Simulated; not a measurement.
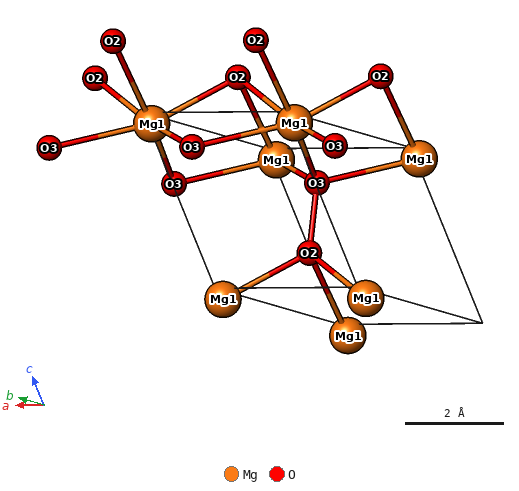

Fig. 1: The structure as given in the input (ball-and-stick view of the cell of the calculation, set on other vectors, seen at an oblique angle; bonded neighbours outside the cell are drawn too; atoms are numbered from 1 in the order of the input). Near neighbours in the crystal (not all of them lie inside the picture): Mg has 6 O at 1.89 to 2.33 Å; O has 3 Mg at 1.89 to 2.33 Å and 1 O at 1.49 Å.

MgO2: single-point calculation

System: MgO2 (P1, 3 atoms in the cell).
Method: DFT LDA, scalar-relativistic, plane waves, PAW, no spin polarisation.

The structure derives from a Materials Project entry. It belongs to a series of runs on one base structure; here: atom 1 (Mg) moved by (-0.200, -0.200) A along [1 1 0] and z. Figures and captions count atoms from 1; the log counts them from 0 in places.

## The input
```yaml
crystal:
  lattice:
    - [1.604761016, 0.9265092046, 3.4939788749]
    - [-1.604761016, 0.9265092046, 3.4939788749]
    - [0.0, -1.8530184092, 3.4939788749]
  atoms:
    - { symbol: Mg, position: [-0.0885833203, -0.0004572038, 0.0317991935] }
    - { symbol: O, position: [0.428786, 0.428786, 0.428786] }
    - { symbol: O, position: [0.571214, 0.571214, 0.571214] }
basis:
  ecutwfc: 420
kpoints:
  mp_grid: { grid: [12, 12, 12] }
hamiltonian:
  xc: lda
scf:
  occupations: { method: fermi_dirac, width: 0.02 }
output:
  forces: true
  stress: true
  eigenvalues: true
```

Run as:
```bash
dft run input.yaml --threads 1 --pin off --max-ram 2560MiB --backend cpu --events-out ev --progress --plain --runs-dir out
```

## Output
```
Engine: dft, aarch64-unknown-linux-gnu
Pseudopotentials: kind: paw
Pseudopotential: Mg, paw, valence charge 10, recommended cutoff 420 eV (normal), Mg.paw
Pseudopotential: O, paw, valence charge 6, recommended cutoff 420 eV (normal), O.paw
Functional definition: SPW92
  exchange = slater_x
  correlation = pw_c
Crystal: 3 atoms, lattice volume = 31.170 Å³
Basis set: ecut = 420 eV, 617 PW (Γ)
Bands: 15, of which v1, the nominal top of the filled ones, is band 11 counted from 1 (10 counted from 0)
Symmetry: 1 space group operations
Space group: P1 (ITA 1), of the structure as read, at distance tolerance 3.1e-5 Å
k-points: 868 of 1728 (time reversal used)
Non-local potential: Mg, projectors of the file, l = 0: 3, l = 1: 2, l = 2: 1
Non-local potential: O, projectors of the file, l = 0: 2, l = 1: 2, l = 2: 1
PAW form: soft (Blöchl's): semilocal exchange-correlation on the pseudo side does not see the compensation charge
PAW frozen core: Mg, regenerated for the run's functional, and the local potential with it (the file was generated under x = pbe(κ = 0.804, μ = 0.2195149727645171), c = pbe(β = 0.06672455060314922))
PAW frozen core: O, regenerated for the run's functional, and the local potential with it (the file was generated under x = pbe(κ = 0.804, μ = 0.2195149727645171), c = pbe(β = 0.06672455060314922))
PAW one-centre angular grid: Mg, 110 points (default); XC on 64 Gauss nodes
PAW one-centre angular grid: O, 110 points (default); XC on 64 Gauss nodes
Initial density: superposition of atomic densities (neutral atoms: chi_scale 0, normalization atom), corrected by the library's trained network
Initial wavefunctions: pseudopotential atomic-orbital guess
Functional: x = slater, c = lda
SCF iter   1: F=—  HF=-3011.856410 eV  |F-HF|=—  |Δ(HF+E_count)|=         —  Δρ=1.61e-2  dr2=7.49e-2  ethr=1.77e-3  ⟨swp⟩=6.4  Hψ=70568  notcnv=0
preconditioner: auto → none  [insulator: Δε(μ)=2.117 eV  Ē_g=15.769 eV  σ=0.020 eV  W_gap=1.00  n_scr=14 (ndim 8)  ℏωp=24.9 eV  f_vac=0.038  D(μ)=0.00/eV (n_scr^D=0)  ε∞_Penn≈3.5]
SCF iter   2: F=—  HF=-3011.832714 eV  |F-HF|=—  |Δ(HF+E_count)|=   2.37e-2  Δρ=7.32e-3  dr2=7.62e-3  ethr=3.41e-4  ⟨swp⟩=2.2  Hψ=27741  notcnv=0
SCF iter   3: F=—  HF=-3011.829785 eV  |F-HF|=—  |Δ(HF+E_count)|=   2.93e-3  Δρ=2.03e-3  dr2=5.92e-4  ethr=3.46e-5  ⟨swp⟩=2.4  Hψ=21808  notcnv=0
SCF iter   4: F=—  HF=-3011.829669 eV  |F-HF|=—  |Δ(HF+E_count)|=   1.16e-4  Δρ=1.51e-3  dr2=5.43e-4  ethr=2.69e-6  ⟨swp⟩=2.1  Hψ=23729  notcnv=0
SCF iter   5: F=—  HF=-3011.829544 eV  |F-HF|=—  |Δ(HF+E_count)|=   1.24e-4  Δρ=2.58e-4  dr2=6.95e-6  ethr=2.47e-6  ⟨swp⟩=2.2  Hψ=17031  notcnv=0
SCF iter   6: F=—  HF=-3011.829545 eV  |F-HF|=—  |Δ(HF+E_count)|=   1.71e-7  Δρ=2.90e-5  dr2=7.77e-8  ethr=4.55e-10  ⟨swp⟩=3.7  Hψ=62724  notcnv=0
SCF iter   7: F=-3011.829545 eV  HF=-3011.829545 eV  |F-HF|=1.27e-10  |Δ(HF+E_count)|=   3.48e-8  Δρ=5.83e-6  dr2=4.20e-9  ethr=3.53e-10  ⟨swp⟩=2.9  Hψ=45135  notcnv=0
SCF 1 converged in 7 iterations: F = -3011.829545 eV  dr2 = 4.20e-9
  greatest PAW one-centre occupation: 1.000 electrons in one spin orbital (limit 2), on the Mg atom at site 0 (counted from 0), in its partial waves of l = 1
```

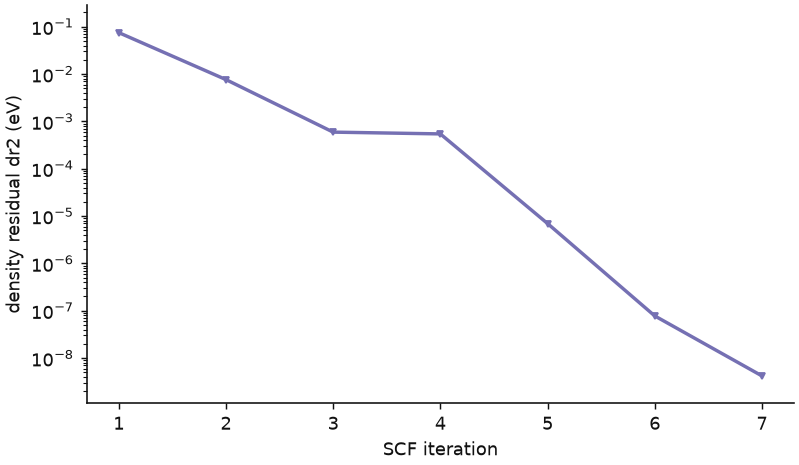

Fig. 2: Convergence of the self-consistent field: density residual dr2 against the SCF iteration. The residual falls at every step.

```
SCF converged after 7 iterations
Free energy (F): -3011.829545 eV
Harris-Foulkes:  -3011.829545 eV  (|F-HF|=1.27e-10)
Internal energy: -3011.829545 eV  (E = F + TS)
E sigma→0 (E₀):  -3011.829545 eV
Fermi energy:    7.172174 eV
--- Per-component energies (eV) ---
  E_band       = -359.831435
  E_kinetic    = 424.236038
  E_local      = -2159.088757  (includes V_loc(G=0)·N_el)
  E_nonlocal   = 196.188193
  E_hartree    = 751.419993
  E_xc         = -173.668481
  E_vxc        = -223.745405  (∫ρ·V_xc dr)
  E_paw        = -564.244561  (= ΣΔE_a)
  E_vpaw       = -100.265993  (= ΣTr[D̂ρ^β])
  E_aug_tail   = 0.004977  (compensation charges beyond the density's cutoff)
  E_ewald      = -1487.021270
  E_core_change = 0.344322  (= ΣΔE_core)
  E_smearing   = -0.000000  (= −TS)
  E_closure    = -0.000000  (closes the sum)
  Σ components = -3011.829545   (vs F -3011.829545, Δ=0.00e0)
--- Forces (eV/Å), atoms counted from 1 ---
  atom   1  Mg     0.84561774     1.21474466     1.31710597
  atom   2  O     -0.37137405    -0.24066666     0.03057347
  atom   3  O     -0.47423668    -0.97407587    -1.34769170
  max |Σ_I F_I| component: 1.23e-5 eV/Å
--- Stress (GPa, compression-positive) ---
       -6.970102      -2.470113       0.056194
       -2.470114       0.507314       2.749066
        0.056196       2.749071     -11.184982
  P = ⅓ Tr σ = -5.8826 GPa (-58.826 kbar)
--- Band table (eV; the first three rows and the last of 868) ---
  k-point 0: bands = ["-66.6590", "-34.1048", "-34.0867", "-34.0744", "-15.0788", "-8.2131", "-1.7032", "2.4801", "2.6457", "5.3142", "5.3446", "10.2476", "10.7601", "17.8429", "19.3459"]
  k-point 1: bands = ["-66.6588", "-34.1046", "-34.0880", "-34.0761", "-15.0455", "-8.2328", "-1.6520", "2.3093", "2.6069", "5.2667", "5.2950", "10.3849", "10.8897", "17.8119", "19.4276"]
  k-point 2: bands = ["-66.6584", "-34.1040", "-34.0924", "-34.0801", "-14.9529", "-8.2865", "-1.5108", "1.8350", "2.5391", "5.1333", "5.2027", "10.4833", "11.4656", "17.7502", "18.5249"]
  k-point 867: bands = ["-66.6589", "-34.1090", "-34.0869", "-34.0745", "-14.5814", "-9.8661", "1.0101", "2.0276", "2.1898", "6.0592", "6.0773", "8.2194", "10.7335", "15.0143", "19.7482"]
```

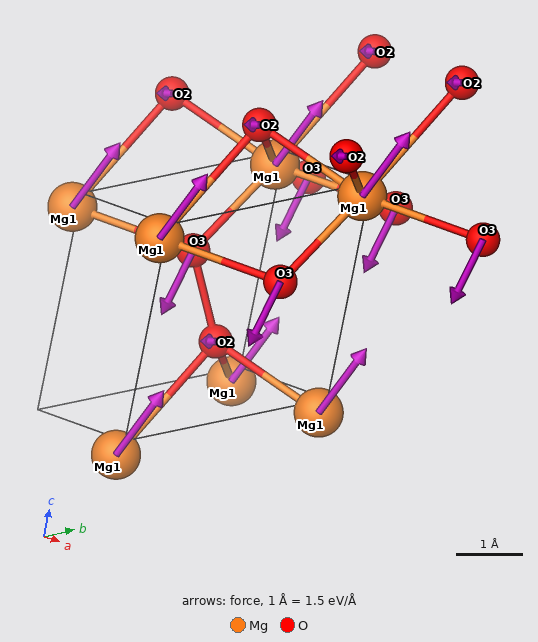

Fig. 3: Forces on the atoms as pink arrows (ball-and-stick view of the cell of the calculation, set on other vectors, seen slightly off an axis; bonded neighbours outside the cell are drawn too; atoms are numbered from 1 in the order of the input). The largest act on Mg1 (1.98 eV/Å); O3 (1.73 eV/Å). The geometry is not a stationary point of this energy.

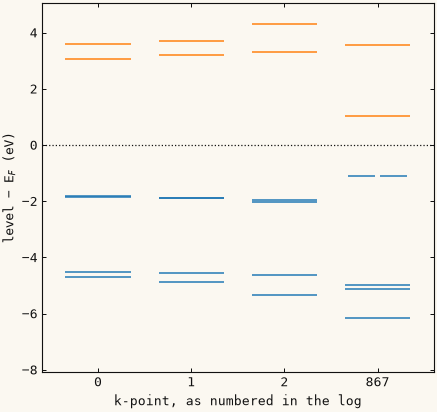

Fig. 4: Kohn–Sham levels near the Fermi level (dotted) at the few k-points that the log prints; levels within 0.02 eV of each other stand side by side. Among these points the highest filled and lowest empty levels are 2.14 eV apart, which is the gap on the mesh.

## Key numbers

| quantity | value |
| --- | --- |
| outcome | converged |
| space group (tolerance 0.01 Å) | P1 (1) |
| electrons treated | 22 |
| free energy | −3011.8295 eV |
| Fermi energy | 7.172 eV |
| gap on the k-point mesh | 2.14 eV |
| pressure | −5.88 GPa |
| largest force (length of the vector) | 1.981 eV/Å |
| hardware | 1 thread of Arm Neoverse V1, 24 GiB of memory available, shared host |
| wall time | 43 s |
| peak memory | 0.66 GiB |
